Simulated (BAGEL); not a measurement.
# HF/3-21G (density fitting with qzvpp-jkfit) run of C2H2F2 (vinylidene fluoride)

Aim: the energy change on altering one bond length of C2H2F2 (vinylidene fluoride) at HF/3-21G (density fitting with qzvpp-jkfit), from 2 runs. 

Program for the calculation: BAGEL 1.2.2.

**Measured values to compare with.**

From NIST CCCBDB, for the gas: dipole moment 1.38 D.

The runs below are set against these values where they give the same quantity.

### 1 The system as given

C2H2F2: 6 atoms, total charge 0, spin state singlet. As SMILES, `C=C(F)F`. Geometry: relaxed at PBE0-D4/def2-TZVP.

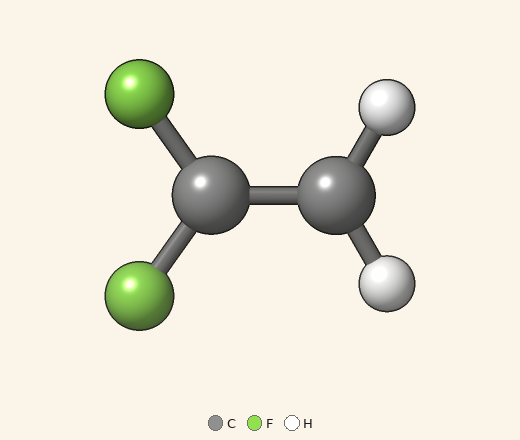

Viewed from a chosen angle; carbon grey, fluorine green, hydrogen white.

### 2 A single-point energy at HF/3-21G (density fitting with qzvpp-jkfit)

Contents of job.json:

```json
{ "bagel" : [

{
  "title" : "molecule",
  "basis" : "3-21g",
  "df_basis" : "qzvpp-jkfit",
  "angstrom" : true,
  "geometry" : [
    { "atom" : "C", "xyz" : [   -0.115900,    0.471000,   -0.544400 ] },
    { "atom" : "C", "xyz" : [    0.105000,   -0.394600,    0.420100 ] },
    { "atom" : "F", "xyz" : [   -0.454900,   -0.363600,    1.607600 ] },
    { "atom" : "F", "xyz" : [    0.919200,   -1.422100,    0.343000 ] },
    { "atom" : "H", "xyz" : [    0.394200,    0.360600,   -1.488400 ] },
    { "atom" : "H", "xyz" : [   -0.805600,    1.284800,   -0.384200 ] }
  ]
},
{ "title" : "hf" },
{ "title" : "print", "file" : "orbitals.molden", "orbitals" : true }

]}
```

Started as:

```bash
BAGEL_NUM_THREADS=1 BAGEL job.json > job.out
```

Standard output:

```text
* using 1 threads per process

  ===============================================================
  ===============================================================

  *** Geometry ***

  { "atom" : "C", "xyz" : [     -0.219019,      0.890061,     -1.028767 ] },
  { "atom" : "C", "xyz" : [      0.198421,     -0.745686,      0.793874 ] },
  { "atom" : "F", "xyz" : [     -0.859636,     -0.687104,      3.037924 ] },
  { "atom" : "F", "xyz" : [      1.737036,     -2.687380,      0.648176 ] },
  { "atom" : "H", "xyz" : [      0.744930,      0.681435,     -2.812668 ] },
  { "atom" : "H", "xyz" : [     -1.522363,      2.427920,     -0.726033 ] },

  Number of auxiliary basis functions:      340

  Since a DF basis is specified, we compute 2- and 3-index integrals:
    o Being stored without compression. Storage requirement is 0.004 GB

  Number of basis functions:       40
  Number of electrons      :       32

    * METHOD: MOLECULE                             0.08

  *** RHF ***

  === Nuclear Repulsion ===
   118.2531916271

      * DIIS with orbital gradients will be used.

  === RHF iteration (3-21g) ===
      0       -274.11337715          0.03248358           0.01
      1       -274.21193853          0.01825226           0.01
      2       -274.24465317          0.00200299           0.01
      3       -274.24572097          0.00042688           0.01
      4       -274.24579318          0.00021688           0.01
      5       -274.24580578          0.00004916           0.01
      6       -274.24580668          0.00001669           0.01
      7       -274.24580676          0.00000469           0.01
      8       -274.24580677          0.00000117           0.01
      9       -274.24580677          0.00000052           0.01
     10       -274.24580677          0.00000014           0.01
     11       -274.24580677          0.00000004           0.01
     12       -274.24580677          0.00000002           0.01
     13       -274.24580677          0.00000001           0.01
    * SCF iteration converged.

    * Permanent dipole moment:
           (    0.108409,    -0.424690,     0.473265) a.u.

    * METHOD: HF                                   0.21

    * METHOD: PRINT                                0.00

  ===============================================================
```

It took 0.42 s on 1 thread of Arm Neoverse V1, shared host.

### 3 The distorted shape, same level

Contents of input.json:

```json
{ "bagel": [

{
  "title": "molecule",
  "basis": "3-21g",
  "df_basis": "qzvpp-jkfit",
  "angstrom": true,
  "geometry": [
    { "atom": "C", "xyz": [       0.052064,       0.461700,      -0.900636 ] },
    { "atom": "C", "xyz": [       0.272964,      -0.403900,       0.063864 ] },
    { "atom": "F", "xyz": [      -0.454900,      -0.363600,       1.607600 ] },
    { "atom": "F", "xyz": [       1.087164,      -1.431400,      -0.013236 ] },
    { "atom": "H", "xyz": [       0.562164,       0.351300,      -1.844636 ] },
    { "atom": "H", "xyz": [      -0.637636,       1.275500,      -0.740436 ] }
  ]
},

{
  "title": "hf"
},

{
  "title": "print",
  "file": "orbitals.molden",
  "orbitals": true
}

]}
```

Started as:

```bash
BAGEL_NUM_THREADS=1 BAGEL input.json > input.out
```

Standard output:

```text
* using 1 threads per process

  ===============================================================
  ===============================================================

  *** Geometry ***

  { "atom" : "C", "xyz" : [      0.098387,      0.872487,     -1.701955 ] },
  { "atom" : "C", "xyz" : [      0.515827,     -0.763260,      0.120685 ] },
  { "atom" : "F", "xyz" : [     -0.859636,     -0.687104,      3.037924 ] },
  { "atom" : "F", "xyz" : [      2.054442,     -2.704954,     -0.025012 ] },
  { "atom" : "H", "xyz" : [      1.062336,      0.663861,     -3.485857 ] },
  { "atom" : "H", "xyz" : [     -1.204957,      2.410346,     -1.399221 ] },

  Number of auxiliary basis functions:      340

  Since a DF basis is specified, we compute 2- and 3-index integrals:
    o Being stored without compression. Storage requirement is 0.004 GB

  Number of basis functions:       40
  Number of electrons      :       32

    * METHOD: MOLECULE                             0.08

  *** RHF ***

  === Nuclear Repulsion ===
   108.6187861241

      * DIIS with orbital gradients will be used.

  === RHF iteration (3-21g) ===
      0       -273.97936261          0.03754761           0.01
      1       -274.09260801          0.02785962           0.01
      2       -274.17577315          0.00309770           0.01
      3       -274.17858856          0.00120644           0.01
      4       -274.17892730          0.00041336           0.01
      5       -274.17898257          0.00010962           0.01
      6       -274.17898672          0.00003037           0.01
      7       -274.17898702          0.00001022           0.01
      8       -274.17898706          0.00000456           0.01
      9       -274.17898707          0.00000249           0.01
     10       -274.17898707          0.00000085           0.01
     11       -274.17898707          0.00000040           0.01
     12       -274.17898707          0.00000017           0.01
     13       -274.17898707          0.00000005           0.01
     14       -274.17898707          0.00000002           0.01
     15       -274.17898707          0.00000001           0.01
    * SCF iteration converged.

    * Permanent dipole moment:
           (   -0.074035,    -0.537391,     1.066423) a.u.

    * METHOD: HF                                   0.24

    * METHOD: PRINT                                0.00

  ===============================================================
```

Wall time 0.44 s (1 thread of Arm Neoverse V1, shared host).

### 4 Results

Level: HF/3-21G (density fitting with qzvpp-jkfit).

| quantity | value |
| --- | --- |
| first shape: total energy | -274.24581 Eh |
| first shape: dipole moment | 1.64 D |
| first shape: HOMO energy | -10.67 eV |
| first shape: LUMO energy | 5.08 eV |
| first shape: HOMO–LUMO gap | 15.75 eV |
| distorted shape: total energy | -274.17899 Eh |
| distorted shape: dipole moment | 3.04 D |
| distorted shape: HOMO energy | -11.54 eV |
| distorted shape: LUMO energy | 4.17 eV |
| distorted shape: HOMO–LUMO gap | 15.71 eV |
| energy change with the C2–F3 bond stretched from 1.313 to 1.707 Å | 1.818 eV |

**Reading.** With the C2–F3 bond stretched from 1.313 to 1.707 Å the energy rises by 1.82 eV (42 kcal/mol). The first shape isn't relaxed at this level, so the change isn't measured from a minimum. The measured dipole moment is 1.38 D (NIST CCCBDB); the computed value is 0.26 D (19 %) too high.
